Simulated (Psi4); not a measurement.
**N2 (nitrogen): PBE/def2-TZVPPD**

Aim: the vertical ionisation energy of N2 (nitrogen) at PBE/def2-TZVPPD, from 2 runs. 

Program for the calculation: Psi4 1.11.

**The experiment to reproduce.**

From NIST CCCBDB, for the gas: vertical ionisation energy 15.58 eV.

How close the calculation comes is told below.

### Step 1. Starting point

N2: 2 atoms, total charge 0, spin state singlet. SMILES: `N#N`. Geometry: relaxed at PBE0-D4/def2-TZVP.

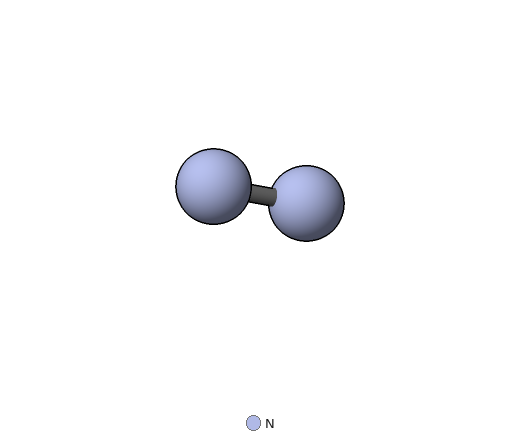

The structure, seen from a chosen angle (nitrogen light blue).

### Step 2. The energy at PBE/def2-TZVPPD

The input, input.inp:

```
memory 1600 MB

molecule {
  N      0.465500    -0.150300     0.239800
  N     -0.465500     0.150300    -0.239800
  symmetry c1
}

set globals {
  basis                def2-TZVPPD
  puream               true
  e_convergence        1e-09
  d_convergence        1e-08
  scf_type             pk
  dft_radial_points    99
  dft_spherical_points 590
}

energy('pbe')
```

Launch:

```bash
$ psi4 -n 1 input.inp input.out
```

input.out:

```text
[...]
  Running in c1 symmetry.
[...]
  Nuclear repulsion =   23.798341769446306
[...]
  Multiplicity = 1
[...]
  Nalpha       = 7
  Nbeta        = 7
[...]
    Number of basis functions: 74
[...]
   @RKS iter   1:  -109.36791193022145   -3.38271e-01   6.15184e-03 DIIS/ADIIS
[...]
   @RKS iter   8:  -109.45223074704373   -3.55271e-13   7.77077e-11 DIIS
[...]
    Orbital Energies [Eh]
    ---------------------
    Doubly Occupied:
       1A    -14.078920     2A    -14.077526     3A     -1.042504
       4A     -0.492976     5A     -0.429669     6A     -0.429669
       7A     -0.376976
[...]
  @RKS Final Energy:  -109.45223074704373
   => Energetics <=
    Nuclear Repulsion Energy =             23.7983417694463064
    One-Electron Energy =                -194.9182291107507012
    Two-Electron Energy =                  75.2594355128230745
    DFT Exchange-Correlation Energy =     -13.5917789185623921
    Empirical Dispersion Energy =           0.0000000000000000
    VV10 Nonlocal Energy =                  0.0000000000000000
    Total Energy =                       -109.4522307470437283
[...]
 Multipole Moments:
 ------------------------------------------------------------------------------------
     Multipole            Electronic (a.u.)      Nuclear  (a.u.)        Total (a.u.)
 ------------------------------------------------------------------------------------
 L = 1.  Multiply by 2.5417464519 to convert [e a0] to [Debye]
 Dipole X            :          0.0000000            0.0000000            0.0000000
 Dipole Y            :         -0.0000000            0.0000000           -0.0000000
 Dipole Z            :          0.0000000            0.0000000            0.0000000
 Magnitude           :                                                    0.0000000
[...]
```

Run time: 4.8 s. Hardware: 1 thread of Intel Xeon Platinum 8375C at 2.90GHz (Ice Lake), shared host; peak memory 0.49 GiB.

### Step 3. The doublet cation: energy and forces at UPBE/def2-TZVPPD

The input, calc.inp:

```
memory 1.6 GB

molecule {
  1 2
  N      0.465500    -0.150300     0.239800
  N     -0.465500     0.150300    -0.239800
  units angstrom
  symmetry c1
}

set reference uks
set puream true
set e_convergence 1e-09
set d_convergence 1e-08
set scf_type pk
set dft_radial_points 99
set dft_spherical_points 590
set maxiter 200

energy_value, wavefunction = gradient("pbe/def2-TZVPPD", return_wfn=True)
print_variables()
```

Launch:

```bash
$ psi4 -n 1 calc.inp calc.out
```

calc.out:

```text
[...]
  Running in c1 symmetry.
[...]
  Nuclear repulsion =   23.798341769446306
[...]
  Multiplicity = 2
[...]
  Nalpha       = 7
  Nbeta        = 6
[...]
    Number of basis functions: 74
[...]
   @UKS iter   1:  -108.87005684269016    1.59584e-01   3.04743e-03 DIIS/ADIIS
[...]
   @UKS iter   7:  -108.88640181180324   -4.75779e-11   8.80587e-09 DIIS
[...]
   @S^2 Observed:                7.522694243E-01
[...]
    Orbital Energies [Eh]
    ---------------------
    Alpha Occupied:
       1A    -14.564333     2A    -14.562942     3A     -1.483046
       4A     -0.940881     5A     -0.842344     6A     -0.842344
       7A     -0.838087
    Alpha Virtual:
       8A     -0.479111     9A     -0.479111    10A     -0.184884
      11A     -0.125909    12A     -0.040157    13A     -0.033324
      14A     -0.033324    15A     -0.016641    16A     -0.016641
      17A      0.034503    18A      0.034503    19A      0.069849
      20A      0.160976    21A      0.160976    22A      0.174545
      23A      0.174545    24A      0.190473    25A      0.216478
[...]
  @UKS Final Energy:  -108.88640181180324
   => Energetics <=
    Nuclear Repulsion Energy =             23.7983417694463064
    One-Electron Energy =                -188.7387070547373469
    Two-Electron Energy =                  69.2512238053312501
    DFT Exchange-Correlation Energy =     -13.1972603318434434
    Empirical Dispersion Energy =           0.0000000000000000
    VV10 Nonlocal Energy =                  0.0000000000000000
    Total Energy =                       -108.8864018118032391
[...]
 Multipole Moments:
 ------------------------------------------------------------------------------------
     Multipole            Electronic (a.u.)      Nuclear  (a.u.)        Total (a.u.)
 ------------------------------------------------------------------------------------
 L = 1.  Multiply by 2.5417464519 to convert [e a0] to [Debye]
 Dipole X            :          0.0000004            0.0000000            0.0000004
 Dipole Y            :          0.0000000            0.0000000            0.0000000
 Dipole Z            :          0.0000000            0.0000000            0.0000000
 Magnitude           :                                                    0.0000004
[...]
  -Total Gradient:
     Atom            X                  Y                   Z
    ------   -----------------  -----------------  -----------------
       1       -0.070173225626     0.000000000000    -0.000000000000
       2        0.070173225626    -0.000000000000     0.000000000000
[...]
```

It took 7.8 s on 1 thread of Intel Xeon Platinum 8375C at 2.90GHz (Ice Lake), shared host; peak memory 0.49 GiB.

### Step 4. Outcome

At PBE/def2-TZVPPD:

| quantity | value |
| --- | --- |
| singlet N2: total energy | -109.45223 Eh |
| singlet N2: dipole moment | 0.00 D |
| singlet N2: HOMO energy | -10.26 eV |
| singlet N2: LUMO energy | -1.82 eV |
| singlet N2: HOMO–LUMO gap | 8.44 eV |
| doublet cation: total energy | -108.88640 Eh |
| doublet cation: HOMO energy (highest over α and β) | -22.59 eV |
| doublet cation: LUMO energy (lowest over α and β) | -20.62 eV |
| doublet cation: ⟨S²⟩ | 0.752 |
| doublet cation: largest force on an atom | 3.608 eV/Å |
| vertical ionisation energy (to the doublet cation) | 15.397 eV |

Removing an electron at fixed nuclei costs 15.40 eV (1486 kJ/mol). −ε(HOMO) before ionisation, 10.26 eV, is 5.14 eV below this ionisation energy. The measured vertical value is 15.58 eV (NIST CCCBDB): this level is 0.18 eV (1.2 %) too low.
